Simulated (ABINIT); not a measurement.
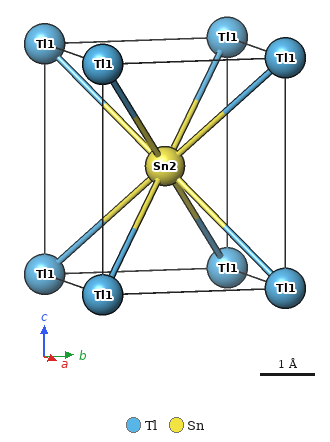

Figure 1. The input geometry (ball-and-stick view of the cell of the calculation, seen slightly off an axis; atoms are numbered from 1 in the order of the input). An atom can appear more than once, as a periodic image.

**Run report: TlSn, positron calculation (part 1 of 2)**

TlSn (2 atoms in the cell), computed with Kohn-Sham DFT of a periodic cell, LDA-PZ, JTH PAW LDA v2.0, no spin polarisation (ABINIT 10.8.3).

The structure derives from an entry of the Crystallography Open Database.

### Input
```
ndtset 2

pp_dirpath "./"
pseudos "Tl.LDA_PW-JTH.xml, Sn.LDA_PW-JTH.xml"

structure "poscar:POSCAR"
natom 2

ecut 19.0
pawecutdg 38.0

ixc 2

nstep 80

iomode 3
prteig 0
prtebands 0
prtwf 0

kptopt1 1
ngkpt1 5 5 4
nshiftk1 1
shiftk1 0.0 0.0 0.0
nband1 18
occopt1 6
tsmear1 0.1 eV
tolvrs1 1.0e-10
prtden1 1

positron2 1
ixcpositron2 31
getden2 1
kptopt2 0
nkpt2 1
kpt2 0.0 0.0 0.0
nband2 1
occopt2 2
occ2 1.0
posocc2 1.0
toldfe2 1.0e-7
nline2 10
nnsclo2 2
optforces2 0
optstress2 0
prtden2 0
```

### File POSCAR
```
TlSn
1.0
    3.6147298654      0.0000000000      0.0000000000
    0.0000000000      3.6147298654      0.0000000000
    0.0000000000      0.0000000000      4.3750000000
Tl Sn
1 1
Direct
    0.0000000000      0.0000000000      0.0000000000  Tl
    0.5000000000      0.5000000000      0.5000000000  Sn
```

Machine: 1 thread of Arm Neoverse V1, 112 GiB of memory available, shared host.

Launch command:
```bash
abinit run.abi > log 2>&1
```

### The program's output
```
.Version 10.8.3 of ABINIT
 DATASET    1 : space group P4/m m m (#123); Bravais tP (primitive tetrag.)
================================================================================
 Values of the parameters that define the memory need for DATASET  1.
     intxc =       0    ionmov =       0      iscf =      17    lmnmax =      18
     lnmax =       6     mgfft =      36  mpssoang =       3    mqgrid =    3001
     natom =       2  nloc_mem =       2    nspden =       1   nspinor =       1
    nsppol =       1      nsym =      16    n1xccc =       1    ntypat =       2
    occopt =       6   xclevel =       1
       mpw =        1538          nfft =       32400          nkpt =          18
 PAW method is used; the additional fine FFT grid is defined by:
   mgfftf=        48    nfftf =     76800
================================================================================
================================================================================

 DATASET    2 : space group P4/m m m (#123); Bravais tP (primitive tetrag.)
================================================================================
 Values of the parameters that define the memory need for DATASET  2.
     intxc =       0    ionmov =       0      iscf =      17    lmnmax =      18
     lnmax =       6     mgfft =      36  mpssoang =       3    mqgrid =    3001
     natom =       2  nloc_mem =       2    nspden =       1   nspinor =       1
    nsppol =       1      nsym =      16    n1xccc =       1    ntypat =       2
    occopt =       2   xclevel =       1
       mpw =         765          nfft =       32400          nkpt =           1
 PAW method is used; the additional fine FFT grid is defined by:
   mgfftf=        48    nfftf =     76800
================================================================================
================================================================================

--------------------------------------------------------------------------------
------------- Echo of variables that govern the present computation ------------
--------------------------------------------------------------------------------
 -outvars: echo values of preprocessed input variables --------
            acell      1.0000000000E+00  1.0000000000E+00  1.0000000000E+00 Bohr
              amu      2.04383300E+02  1.18710000E+02
             ecut      1.90000000E+01 Hartree
           getden1          0
           getden2          1
              ixc           2
      ixcpositron1          1
      ixcpositron2         31
           jdtset        1    2
           kptopt1          1
           kptopt2          0
         kptrlatt        5    0    0      0    5    0      0    0    4
          kptrlen1     3.30702072E+01
          kptrlen2     3.00000000E+01
            natom           2
            nband1         18
            nband2          1
           ndtset           2
            ngfft          30      30      36
          ngfftdg          40      40      48
             nkpt1         18
             nkpt2          1
            nline1          4
            nline2         10
           nnsclo1          0
           nnsclo2          2
            nstep          80
             nsym          16
           ntypat           2
           occopt1          6
           occopt2          2
        optforces1          2
        optforces2          0
        optstress1          1
        optstress2          0
        pawecutdg      3.80000000E+01 Hartree
         positron1          0
         positron2          1
           prtden1          1
           prtden2          0
        prtebands           0
           prteig           0
            prtwf           0
            rprim      6.8308494647E+00  0.0000000000E+00  0.0000000000E+00
                       0.0000000000E+00  6.8308494647E+00  0.0000000000E+00
                       0.0000000000E+00  0.0000000000E+00  8.2675518008E+00
           shiftk1     0.00000000E+00  0.00000000E+00  0.00000000E+00
           shiftk2     5.00000000E-01  5.00000000E-01  5.00000000E-01
          spgroup         123
           toldfe1     0.00000000E+00 Hartree
           toldfe2     1.00000000E-07 Hartree
           tolvrs1     1.00000000E-10
           tolvrs2     0.00000000E+00
           tsmear1     3.67493222E-03 Hartree
           tsmear2     1.00000000E-02 Hartree
            typat      1  2
           useylm           1
           xangst      0.0000000000E+00  0.0000000000E+00  0.0000000000E+00
                       1.8073649327E+00  1.8073649327E+00  2.1875000000E+00
            xcart      0.0000000000E+00  0.0000000000E+00  0.0000000000E+00
                       3.4154247324E+00  3.4154247324E+00  4.1337759004E+00
             xred      0.0000000000E+00  0.0000000000E+00  0.0000000000E+00
                       5.0000000000E-01  5.0000000000E-01  5.0000000000E-01
            znucl       81.00000   50.00000

================================================================================

 chkinp: Checking input parameters for consistency, jdtset=   1.

 chkinp: Checking input parameters for consistency, jdtset=   2.

================================================================================
== DATASET  1 ==================================================================

--- !DatasetInfo
iteration_state: {dtset: 1, }
dimensions: {natom: 2, nkpt: 18, mband: 18, nsppol: 1, nspinor: 1, nspden: 1, mpw: 1538, }
cutoff_energies: {ecut:  19.0, pawecutdg:  38.0, }
electrons: {nelect:   2.70000000E+01, charge:   0.00000000E+00, occopt:   6.00000000E+00, tsmear:   3.67493222E-03, }
meta: {optdriver: 0, ionmov: 0, optcell: 0, iscf: 17, paral_kgb: 0, }
...

 Exchange-correlation functional for the present dataset will be:
  LDA: Perdew-Zunger-Ceperley-Alder - ixc=2
  J.P.Perdew and A.Zunger, PRB 23, 5048 (1981)

 Real(R)+Recip(G) space primitive vectors, cartesian coordinates (Bohr,Bohr^-1):
 R(1)=  6.8308495  0.0000000  0.0000000  G(1)=  0.1463947  0.0000000  0.0000000
 R(2)=  0.0000000  6.8308495  0.0000000  G(2)=  0.0000000  0.1463947  0.0000000
 R(3)=  0.0000000  0.0000000  8.2675518  G(3)=  0.0000000  0.0000000  0.1209548
 Unit cell volume ucvol=  3.8576814E+02 bohr^3
 Angles (23,13,12)=  9.00000000E+01  9.00000000E+01  9.00000000E+01 degrees

 Coarse grid specifications (used for wave-functions):

 getcut: wavevector=  0.0000  0.0000  0.0000  ngfft=  30  30  36
         ecut(hartree)=     19.000   => boxcut(ratio)=   2.21913

 getcut : COMMENT -
  Note that boxcut > 2.2 ; recall that boxcut=Gcut(box)/Gcut(sphere) = 2
  is sufficient for exact treatment of convolution.
  Such a large boxcut is a waste : you could raise ecut
  e.g. ecut=   23.391653 Hartrees makes boxcut=2

 Fine grid specifications (used for densities):

 getcut: wavevector=  0.0000  0.0000  0.0000  ngfft=  40  40  48
         ecut(hartree)=     38.000   => boxcut(ratio)=   2.09222

--- Pseudopotential description ------------------------------------------------
- pspini: atom type   1  psp file is ./Tl.LDA_PW-JTH.xml
 Pseudopotential format is: paw10
 basis_size (lnmax)=  6 (lmn_size= 18), orbitals=   0   0   1   1   2   2
 Spheres core radius: rc_sph= 2.41559714
 Shapefunction is BESSEL type: shapef(r,l)=aa(1,l)*jl(q(1,l)*r)+aa(2,l)*jl(q(2,l)*r)
 Radius for shape functions =  2.01775809
 Compensation charge density is not taken into account in XC energy/potential

- pspini: atom type   2  psp file is ./Sn.LDA_PW-JTH.xml
 Pseudopotential format is: paw10
 basis_size (lnmax)=  6 (lmn_size= 18), orbitals=   0   0   1   1   2   2
 Spheres core radius: rc_sph= 2.51086398
 Shapefunction is BESSEL type: shapef(r,l)=aa(1,l)*jl(q(1,l)*r)+aa(2,l)*jl(q(2,l)*r)
 Radius for shape functions =  1.40702157
 Compensation charge density is not taken into account in XC energy/potential

   1.23789210E+03                                ecore*ucvol(ha*bohr**3)
--------------------------------------------------------------------------------

================================================================================

--- !BeginCycle
iteration_state: {dtset: 1, }
solver: {iscf: 17, nstep: 80, nline: 4, wfoptalg: 10, }
tolerances: {tolvrs: 1.00E-10, }
...

     iter   Etot(hartree)      deltaE(h)  residm     nres2
 ETOT  1  -120.30162673497    -1.203E+02 1.567E+00 1.827E+00
 ETOT  2  -121.27336618812    -9.717E-01 1.881E-01 1.520E+00
 ETOT  3  -121.26966662824     3.700E-03 3.042E-02 2.949E-01
 ETOT  4  -121.26903698425     6.296E-04 8.300E-03 3.125E-02
 ETOT  5  -121.26902179321     1.519E-05 7.651E-03 2.035E-04
 ETOT  6  -121.26904821028    -2.642E-05 1.393E-03 4.522E-05
 ETOT  7  -121.26905014944    -1.939E-06 6.347E-04 2.074E-05
 ETOT  8  -121.26905030289    -1.535E-07 3.196E-04 5.134E-06
 ETOT  9  -121.26905033789    -3.500E-08 2.033E-04 1.210E-07
 ETOT 10  -121.26905034829    -1.039E-08 2.047E-04 2.377E-08
 ETOT 11  -121.26905034929    -1.001E-09 9.320E-05 1.415E-08
 ETOT 12  -121.26905034934    -5.321E-11 1.619E-04 2.329E-09
 ETOT 13  -121.26905034935    -9.820E-12 4.214E-05 3.180E-10
 ETOT 14  -121.26905034935    -2.188E-12 1.570E-04 3.989E-11

 At SCF step   14       nres2   =  3.99E-11 < tolvrs=  1.00E-10 =>converged.

 Cartesian components of stress tensor (hartree/bohr^3)
  sigma(1 1)=  1.37045542E-04  sigma(3 2)=  0.00000000E+00
  sigma(2 2)=  1.37045542E-04  sigma(3 1)=  0.00000000E+00
  sigma(3 3)=  7.09612880E-05  sigma(2 1)=  0.00000000E+00

--- !ResultsGS
iteration_state: {dtset: 1, }
comment   : Summary of ground state results
lattice_vectors:
- [  6.8308495,   0.0000000,   0.0000000, ]
- [  0.0000000,   6.8308495,   0.0000000, ]
- [  0.0000000,   0.0000000,   8.2675518, ]
lattice_lengths: [   6.83085,    6.83085,    8.26755, ]
lattice_angles: [ 90.000,  90.000,  90.000, ] # degrees, (23, 13, 12)
lattice_volume:   3.8576814E+02
convergence: {deltae: -2.188E-12, res2:  3.989E-11, residm:  1.570E-04, diffor: null, }
etotal    :  -1.21269050E+02
entropy   :   0.00000000E+00
fermie    :   2.19693013E-01
cartesian_stress_tensor: # hartree/bohr^3
- [  1.37045542E-04,   0.00000000E+00,   0.00000000E+00, ]
- [  0.00000000E+00,   1.37045542E-04,   0.00000000E+00, ]
- [  0.00000000E+00,   0.00000000E+00,   7.09612880E-05, ]
pressure_GPa:  -3.3839E+00
xred      :
- [  0.0000E+00,   0.0000E+00,   0.0000E+00, Tl]
- [  5.0000E-01,   5.0000E-01,   5.0000E-01, Sn]
cartesian_forces: # hartree/bohr
- [ -0.00000000E+00,  -0.00000000E+00,  -0.00000000E+00, ]
- [ -0.00000000E+00,  -0.00000000E+00,  -0.00000000E+00, ]
force_length_stats: {min:   0.00000000E+00, max:   0.00000000E+00, mean:   0.00000000E+00, }
...

 Integrated electronic density in atomic spheres:
 ------------------------------------------------
 Atom  Sphere_radius  Integrated_density
    1        2.41560         10.73401295
    2        2.51086         11.83611921

================================================================================

 ----iterations are completed or convergence reached----

 Mean square residual over all n,k,spin=   54.600E-08; max=  15.698E-05
 reduced coordinates (array xred) for    2 atoms
       0.000000000000      0.000000000000      0.000000000000
       0.500000000000      0.500000000000      0.500000000000
 rms dE/dt=  0.0000E+00; max dE/dt=  0.0000E+00; dE/dt below (all hartree)
    1       0.000000000000      0.000000000000      0.000000000000
    2       0.000000000000      0.000000000000      0.000000000000
```

Cost: the ABINIT run behind this (2 atoms in its input) took 22 s of wall time on one thread of Arm Neoverse V1. The machine was shared with other jobs.
